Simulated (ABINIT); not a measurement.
# TiO2 (Anatase): Bethe-Salpeter spectra with ABINIT, part 2 of 2

Wanted: excitons and ε₂ of TiO2 (Anatase), with cost.

ABINIT 10.8.3; PBE and many-body steps on it, plane waves. Known limits of the many-body steps: not at the basis limit; bindings not settled in the k mesh.

So far. Step 5 (Model screening): The lowest state lies at 3.664 eV, 0.388 eV under the direct gap. Step 6 (Empty states on the mesh, 6×6×6 mesh, 36 bands): On this mesh the gap is 2.189 eV.

**7. k mesh (6×6×6)**

This step: Bethe-Salpeter equation on PBE with a scissors shift, plane waves, norm-conserving pseudopotentials.

The input, run.abi:

```
acell 3*1.0 Angstrom
rprim 
  -1.892100000000 1.892100000000 4.757300000000
  1.892100000000 -1.892100000000 4.757300000000
  1.892100000000 1.892100000000 -4.757300000000
ntypat 2
znucl 22 8
natom 6
typat 1 1 2 2 2 2
xred 
  0.000000000000 0.000000000000 0.000000000000
  0.750000000000 0.250000000000 0.500000000000
  0.208100000000 0.208100000000 0.000000000000
  0.958100000000 0.458100000000 0.500000000000
  0.541900000000 0.041900000000 0.500000000000
  0.791900000000 0.791900000000 0.000000000000
pp_dirpath "pseudos"
pseudos "Ti.upf, O.upf"
ecut 38
ngkpt 6 6 6
nshiftk 1
shiftk 0 0 0
kptopt 1
chksymbreak 0
istwfk *1
occopt 1
irdwfk 1
optdriver 99
bs_calctype 1
mbpt_sciss 1.560 eV
bs_loband 23
nband 25
bs_exchange_term 1
bs_coulomb_term 21
bs_coupling 0
bs_algorithm 1
bs_freq_mesh 0 7 0.05 eV
zcut 0.1 eV
ecuteps 3
ecutwfn 19
inclvkb 2
mdf_epsinf 6.68
irdden 1
indata_prefix "in"
outdata_prefix "out"
tmpdata_prefix "tmp"
```

The run is started by

```sh
$ OMP_NUM_THREADS=1 mpirun -n 4 abinit run.abi > log
```

Numbers of over 12 decimals in the logs are rounded to 6 here.

Log:

```text
.Version 10.8.3 of ABINIT. v10.8.2 released Aug 2026.

 Symmetries : space group I4_1/a m d (#141); Bravais tI (body-center tetrag.)
[... echo of the input left out ...]
== DATASET  1 ==================================================================
-   mpi_nproc: 4, omp_nthreads: 1 (-1 if OMP is not activated)

--- !DatasetInfo
iteration_state: {dtset: 1, }
dimensions: {natom: 6, nkpt: 30, mband: 25, nsppol: 1, nspinor: 1, nspden: 1, mpw: 1832, }
cutoff_energies: {ecut:  19.0, pawecutdg:  -1.0, }
electrons: {nelect:   4.80000000E+01, charge:   0.00000000E+00, occopt:   1.00000000E+00, tsmear:   1.00000000E-02, }

 Exciton: Calculation of dielectric properties by solving the Bethe-Salpeter equation
 in frequency domain and reciprocal space on a transitions basis set.
 Based on a program developed by L. Reining, V. Olevano, F. Sottile,
 S. Albrecht, and G. Onida. Incorporated in ABINIT by M. Giantomassi.

.Using double precision arithmetic ; gwpc =  8

[... cell and pseudopotentials left out ...]
--------------------------------------------------------------------------------

 ==== K-mesh for the wavefunctions ====
 Number of points in the irreducible wedge :    30
[... list of points left out ...]
 Together with 16 symmetry operations and time-reversal symmetry
 yields   216 points in the full Brillouin Zone.

 ==== Q-mesh for the screening function ====
 Number of points in the irreducible wedge :    30
[... list of points left out ...]
 Together with 16 symmetry operations and time-reversal symmetry
 yields   216 points in the full Brillouin Zone.

 vcoul_init : cutoff-mode = AUXILIARY_FUNCTION
 q-points for optical limit:   1
     1)      0.000010    0.000020    0.000030
 setmesh: FFT mesh size selected  =    72x   72x   72
[...]
average of density, n =  0.104320
 r_s =    1.3178
 omega_plasma =   31.1558 [eV]

. Writing resonant excitonic Hamiltonian on file out_BSR; file size=   0.00 [Gb].
 Direct diagonalization of the resonant excitonic Hamiltonian, Matrix size= 432
. Using LAPACK sequential version.
 Excitonic eigenvalues in eV up to n=   32
   3.76745   3.77123   3.78525   3.78972   3.85527   3.85744   3.86730   3.86875
   3.95223   3.95243   3.96456   3.96487   4.42442   4.42481   4.43241   4.44271
   4.44428   4.44827   4.45600   4.45635   4.45821   4.45841   4.46039   4.46923
   4.47248   4.47306   4.48106   4.48305   4.48396   4.48717   4.48774   4.48895

 First excitonic eigenvalue=    3.77 [eV]
 Last  excitonic eigenvalue=    5.54 [eV]

 GW  direct gap       4.06  0.00 [eV]
 EXC direct gap       3.77  0.00 [eV]
 EXC binding energy   0.30  0.00 [eV]

 Excitonic eigenvalues up to the GW energy gap [eV]
  1 (  3.77  0.00)
  2 (  3.77  0.00)
  3 (  3.79  0.00)
[...]
11 (  3.96  0.00)
 12 (  3.96  0.00)

 Macroscopic dielectric function:
 omega [eV] <KS_RPA_nlf>  <GW_RPA_nlf>  <BSE>
   0.0000   1.7648   0.0000   1.5149   0.0000   1.5553   0.0000
   0.0500   1.7650   0.0008   1.5150   0.0002   1.5554   0.0003
   0.1000   1.7656   0.0015   1.5152   0.0005   1.5556   0.0006
[...]
0.4000   1.7773   0.0064   1.5186   0.0018   1.5599   0.0023
   0.4500   1.7807   0.0072   1.5196   0.0021   1.5612   0.0026

 Writing KS-RPA macroscopic dielectric function without local fields to file: out_RPA_NLF_MDF
 Writing GW-RPA macroscopic dielectric function without local fields to file: out_GW_NLF_MDF
 Writing EXC Macroscopic dielectric function to file: out_EXC_MDF

== END DATASET(S) ==============================================================
================================================================================

 -outvars: echo values of variables after computation  --------
           etotal      0.0000000000E+00
            nband          25
             nkpt          30
          spgroup         141
 [... the other variables as echoed above ...]

 Calculation completed.
```

It took 2.2 min on 4 MPI ranks of Arm Neoverse V2, shared host; peak memory 3.8 GiB.

This step gave:

```yaml
direct_gap_of_the_transition_levels: 4.064 eV
transitions_in_the_window: 432
first_strong_exciton_over_a_fiftieth_of_the_strongest_listed: 3.767 eV
lowest_state: 3.767 eV
binding_of_the_lowest_state_below_the_direct_gap: 0.2965 eV
coulomb_term_of_one_mesh_cell: 0.2497 eV
```

The binding is 1.2 times the screened Coulomb term of one mesh cell (0.25 eV), so it is not shown settled.

The lowest state lies at 3.767 eV, 0.297 eV under the direct gap.

The ε₂ has structure finer than the step of the table below, so its rows give means over 0.5 eV, whole bins alone (the curve runs from 0 to 6.95 eV). Peaks (eV: height): BSE 3.75: 2.12, 4.50: 4.21; no electron-hole interaction 4.10: 1.68, 4.75: 3.73, 5.30: 3.95; Kohn-Sham, no shift 2.55: 1.66, 3.20: 3.74, 3.70: 3.88.

Mean over the three Cartesian directions of q; broadening 0.1 eV; transition window only. Limits: finite bands, cutoff and mesh; exciton not shown settled in the k mesh. Table of ε₂ by photon energy; means over each step:

| photon energy (eV) | BSE | no electron-hole interaction | Kohn-Sham, no shift |
| --- | --- | --- | --- |
| 0.5 | 0.00296 | 0.00233 | 0.00811 |
| 1.0 | 0.00642 | 0.00499 | 0.0194 |
| 1.5 | 0.0112 | 0.00846 | 0.0419 |
| 2.0 | 0.0188 | 0.0136 | 0.128 |
| 2.5 | 0.0339 | 0.0225 | 1.02 |
| 3.0 | 0.0764 | 0.0416 | 1.67 |
| 3.5 | 0.579 | 0.109 | 3.43 |
| 4.0 | 1.09 | 0.948 | 1.24 |
| 4.5 | 3.12 | 1.34 | 0.147 |
| 5.0 | 2.40 | 3.41 | 0.0539 |
| 5.5 | 0.343 | 1.66 | 0.0288 |
| 6.0 | 0.0813 | 0.179 | 0.0179 |
| 6.5 | 0.0382 | 0.0599 | 0.0121 |

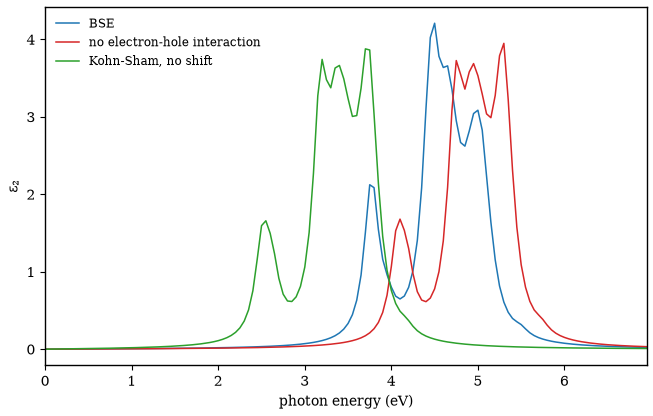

ε₂, plotted against photon energy.

**8. Empty states on the mesh, 8×8×8 mesh, 36 bands**

This step: DFT, PBE, plane waves, norm-conserving pseudopotentials.

Changes to run.abi since step 7:

```diff
@@ -19,3 +19,3 @@
 ecut 38
-ngkpt 6 6 6
+ngkpt 8 8 8
 nshiftk 1
@@ -24,21 +24,10 @@
 chksymbreak 0
+iscf -2
+irdden 1
 istwfk *1
-occopt 1
-irdwfk 1
-optdriver 99
-bs_calctype 1
-mbpt_sciss 1.560 eV
-bs_loband 23
-nband 25
-bs_exchange_term 1
-bs_coulomb_term 21
-bs_coupling 0
-bs_algorithm 1
-bs_freq_mesh 0 7 0.05 eV
-zcut 0.1 eV
-ecuteps 3
-ecutwfn 19
-inclvkb 2
-mdf_epsinf 6.68
-irdden 1
+nband 36
+nbdbuf 4
+tolwfr 1e-09
+nstep 60
+prtvol 0
 indata_prefix "in"
```

Log:

```text
.Version 10.8.3 of ABINIT. v10.8.2 released Aug 2026.

 Symmetries : space group I4_1/a m d (#141); Bravais tI (body-center tetrag.)
[... echo of the input left out ...]
== DATASET  1 ==================================================================
-   mpi_nproc: 4, omp_nthreads: 1 (-1 if OMP is not activated)

--- !DatasetInfo
iteration_state: {dtset: 1, }
dimensions: {natom: 6, nkpt: 59, mband: 36, nsppol: 1, nspinor: 1, nspden: 1, mpw: 5174, }
cutoff_energies: {ecut:  38.0, pawecutdg:  -1.0, }
[...]
0.07584    0.07584    0.07756    0.12347    0.12360    0.12360    0.13465    0.13465
   0.23084    0.25826    0.29978    0.29978    0.30087    0.30087    0.33922    0.34945
   0.35017    0.38636    0.43142    0.59890
 prteigrs : prtvol=0 or 1, do not print more k-points.

== END DATASET(S) ==============================================================
================================================================================

 -outvars: echo values of variables after computation  --------
            nband          36
             nkpt          59
          spgroup         141
 [... the other variables as echoed above ...]

 Calculation completed.
```

Elapsed: 80 s, on 4 MPI ranks; peak memory 0.49 GiB; 5.3 min of CPU time.

Numbers from this step:

| Item | Value |
| --- | --- |
| gap | 2.186 eV |
| k of the valence top | -0.375, 0.375, 0 |
| k of the conduction bottom | 0, 0, 0 |
| least direct gap | 2.492 eV |
| k points computed | 59 |
| lowest point of the top converged band, above the valence top | 5.057 eV |

On this mesh the gap is 2.186 eV.

**9. k mesh (8×8×8)**

This step: Bethe-Salpeter equation on PBE with a scissors shift, plane waves, norm-conserving pseudopotentials.

Changes to run.abi since step 8:

```diff
@@ -24,10 +24,21 @@
 chksymbreak 0
-iscf -2
+istwfk *1
+occopt 1
+irdwfk 1
+optdriver 99
+bs_calctype 1
+mbpt_sciss 1.560 eV
+bs_loband 23
+nband 25
+bs_exchange_term 1
+bs_coulomb_term 21
+bs_coupling 0
+bs_algorithm 1
+bs_freq_mesh 0 7 0.05 eV
+zcut 0.1 eV
+ecuteps 3
+ecutwfn 19
+inclvkb 2
+mdf_epsinf 6.68
 irdden 1
-istwfk *1
-nband 36
-nbdbuf 4
-tolwfr 1e-09
-nstep 60
-prtvol 0
 indata_prefix "in"
```

Log:

```text
.Version 10.8.3 of ABINIT. v10.8.2 released Aug 2026.

 Symmetries : space group I4_1/a m d (#141); Bravais tI (body-center tetrag.)
[... echo of the input left out ...]
== DATASET  1 ==================================================================
-   mpi_nproc: 4, omp_nthreads: 1 (-1 if OMP is not activated)

--- !DatasetInfo
iteration_state: {dtset: 1, }
dimensions: {natom: 6, nkpt: 59, mband: 25, nsppol: 1, nspinor: 1, nspden: 1, mpw: 1831, }
cutoff_energies: {ecut:  19.0, pawecutdg:  -1.0, }
electrons: {nelect:   4.80000000E+01, charge:   0.00000000E+00, occopt:   1.00000000E+00, tsmear:   1.00000000E-02, }

 Exciton: Calculation of dielectric properties by solving the Bethe-Salpeter equation
 in frequency domain and reciprocal space on a transitions basis set.
 Based on a program developed by L. Reining, V. Olevano, F. Sottile,
 S. Albrecht, and G. Onida. Incorporated in ABINIT by M. Giantomassi.

.Using double precision arithmetic ; gwpc =  8

[... cell and pseudopotentials left out ...]
--------------------------------------------------------------------------------

 ==== K-mesh for the wavefunctions ====
 Number of points in the irreducible wedge :    59
[... list of points left out ...]
 Together with 16 symmetry operations and time-reversal symmetry
 yields   512 points in the full Brillouin Zone.

 ==== Q-mesh for the screening function ====
 Number of points in the irreducible wedge :    59
[... list of points left out ...]
 Together with 16 symmetry operations and time-reversal symmetry
 yields   512 points in the full Brillouin Zone.

 vcoul_init : cutoff-mode = AUXILIARY_FUNCTION
 q-points for optical limit:   1
     1)      0.000010    0.000020    0.000030
 setmesh: FFT mesh size selected  =    72x   72x   72
[...]
average of density, n =  0.104320
 r_s =    1.3178
 omega_plasma =   31.1559 [eV]

. Writing resonant excitonic Hamiltonian on file out_BSR; file size=   0.01 [Gb].
 Direct diagonalization of the resonant excitonic Hamiltonian, Matrix size= 1024
. Using LAPACK sequential version.
 Excitonic eigenvalues in eV up to n=   32
   3.82191   3.82351   3.83411   3.83577   3.90531   3.90692   3.91083   3.91303
   3.92160   3.92244   3.93673   3.93686   4.00665   4.00667   4.01935   4.01942
   4.24278   4.24339   4.26182   4.27727   4.27780   4.28696   4.30353   4.30416
   4.30494   4.30740   4.31211   4.31369   4.31551   4.31602   4.31748   4.31873

 First excitonic eigenvalue=    3.82 [eV]
 Last  excitonic eigenvalue=    5.69 [eV]

 GW  direct gap       4.05  0.00 [eV]
 EXC direct gap       3.82  0.00 [eV]
 EXC binding energy   0.23  0.00 [eV]

 Excitonic eigenvalues up to the GW energy gap [eV]
  1 (  3.82  0.00)
  2 (  3.82  0.00)
  3 (  3.83  0.00)
[...]
15 (  4.02  0.00)
 16 (  4.02  0.00)

 Macroscopic dielectric function:
 omega [eV] <KS_RPA_nlf>  <GW_RPA_nlf>  <BSE>
   0.0000   1.8186   0.0000   1.5537   0.0000   1.5961   0.0000
   0.0500   1.8188   0.0008   1.5538   0.0002   1.5962   0.0003
   0.1000   1.8194   0.0016   1.5539   0.0005   1.5964   0.0006
[...]
0.4000   1.8315   0.0066   1.5575   0.0019   1.6009   0.0024
   0.4500   1.8350   0.0075   1.5586   0.0022   1.6022   0.0028

 Writing KS-RPA macroscopic dielectric function without local fields to file: out_RPA_NLF_MDF
 Writing GW-RPA macroscopic dielectric function without local fields to file: out_GW_NLF_MDF
 Writing EXC Macroscopic dielectric function to file: out_EXC_MDF

== END DATASET(S) ==============================================================
================================================================================

 -outvars: echo values of variables after computation  --------
           etotal      0.0000000000E+00
            nband          25
             nkpt          59
          spgroup         141
 [... the other variables as echoed above ...]

 Calculation completed.
```

Run time: 12 min. Hardware: 4 MPI ranks; peak memory 7.5 GiB; 47 min of CPU time.

Numbers from this step:

* direct gap of the transition levels: 4.052 eV
* transitions in the window: 1024
* first strong exciton (over a fiftieth of the strongest listed): 3.822 eV
* lowest state: 3.822 eV
* binding of the lowest state below the direct gap: 0.2301 eV
* Coulomb term of one mesh cell: 0.1873 eV

The binding is 1.2 times the screened Coulomb term of one mesh cell (0.19 eV), so it is not shown settled.

The lowest state lies at 3.822 eV, 0.230 eV under the direct gap.

**10. The runs together**

Times are wall times on 4 MPI ranks of Arm Neoverse V2, shared host, good to a factor of about two.

| run | mesh | transitions | broadening (eV) | direct gap (eV) | lowest state (eV) | binding (eV) | mesh cell's term (eV) | tallest peak (eV) | height | time |
| --- | --- | --- | --- | --- | --- | --- | --- | --- | --- | --- |
| model screening | 4×4×4 | 128 | 0.1 | 4.052 | 3.664 | 0.388 | 0.375 | 4.70 | 3.98 | 16 s |
| k mesh (6×6×6) | 6×6×6 | 432 | 0.1 | 4.064 | 3.767 | 0.297 | 0.250 | 4.50 | 4.21 | 2.2 min |
| k mesh (8×8×8) | 8×8×8 | 1024 | 0.1 | 4.052 | 3.822 | 0.230 | 0.187 | 4.70 | 3.50 | 12 min |

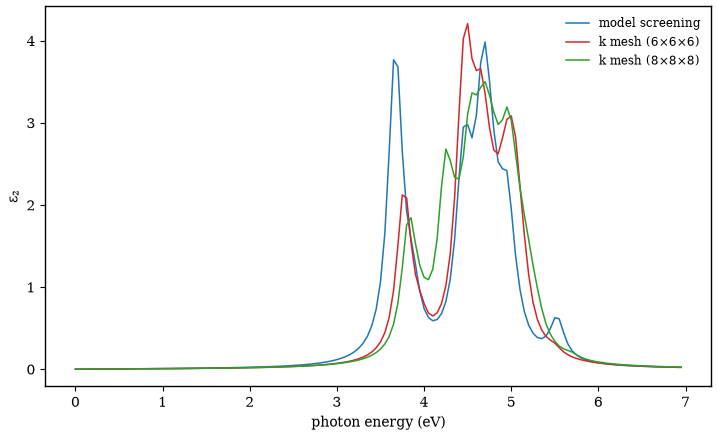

The spectra of the runs.

**11. Summary of results**

- model screening: lowest state 3.664 eV (not settled in the k mesh)
- k mesh (6×6×6): lowest state 3.767 eV (not settled in the k mesh)
- k mesh (8×8×8): lowest state 3.822 eV (not settled in the k mesh)

**Reading.** On the 4×4×4 mesh the lowest exciton lies at 3.664 eV, 0.388 eV below the direct gap; one cell of the mesh carries a screened Coulomb term of 0.37 eV by a cubic estimate, rough for this lattice, so this binding is not shown settled. Between the two densest meshes the binding falls by 1.06 of the fall in the mesh cell's term (the screened Coulomb energy of a charge repeated on the supercell that the mesh stands for). The binding is still 1.2 times that term, so the mesh does not resolve the exciton and no limit can be drawn. k mesh (6×6×6), against «model screening (4×4×4)»: the lowest state moves by +0.104 eV (keys changed: ngkpt). k mesh (8×8×8), against «k mesh (6×6×6)»: the lowest state moves by +0.054 eV (keys changed: ngkpt). A rigid shift treats all transitions alike. In the G0W0 table the openings from the upper filled bands to the empty bands at the same k run from +1.56 to +1.80 eV (median +1.74), where the shift is +1.56 eV, so peaks stand off by such differences. Lines within a few meV of each other can be one level split by numerical noise, or distinct levels. Screening is static and electronic alone, and only transitions inside the band window count.

[Paths, hosts, dates, memory and timing lines, banners, echoed tables and standing remarks are left out of the program output.]

[Logs are printed without paths, hosts, clocks, repeated set-up lines and the standing remarks that a program may print on its own settings, such as how far it seeks lower states.]

[Runs of the session that timed out or met a known fault of the program may be left out.]

[Hosts, paths, dates, database ids (printed as entryN), source tags and the programs' standing remarks are cut or masked in the printed files.]

[G0W0 gaps are taken among the corrected bands and points alone; a level outside them can change the order at an edge.]

[Where the unnamed code stands beside ABINIT at settings called matched, ABINIT's density can come from a denser mesh and the files from another edition; pairs whose starting gaps differed by over 0.03 eV were left out, so agreement reads better than it is.]
